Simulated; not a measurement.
# MgTe: electron bands

MgTe in the hexagonal space group P6₃mc, a = 4.540 Å and c = 7.388 Å. The plot shows bands computed with PBE and spin–orbit coupling (a plane-wave cutoff of 420 eV and 6 × 6 × 4 k-points). Dots are the computed points. Zero is the top of the valence band.

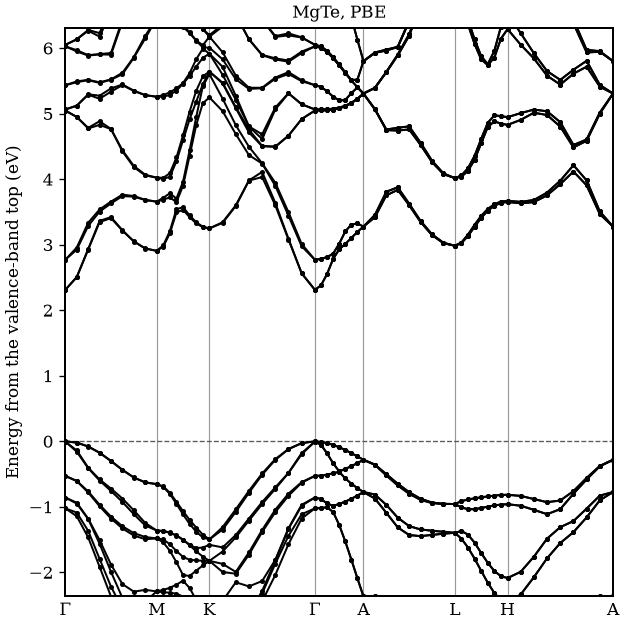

Both band edges lie at Γ on this path. The smallest gap on the path, 2.31 eV, is a vertical one to within 0.01 eV. PBE as a rule gives too small a gap, so the measured one is probably larger.

Run times and hardware (PBE+D3(BJ), spin-orbit, MgTe, 4 atoms, k-mesh 6×6×4, cutoff 420 eV), all on 2 threads of Intel Xeon 6975P-C (Granite Rapids), shared host:

| run | dense mesh | wall time |
| --- | --- | --- |
| SCF | – | 13 s |
| SCF, dense-mesh levels and bands, from a saved state | 18×18×8 | 1.9 min |
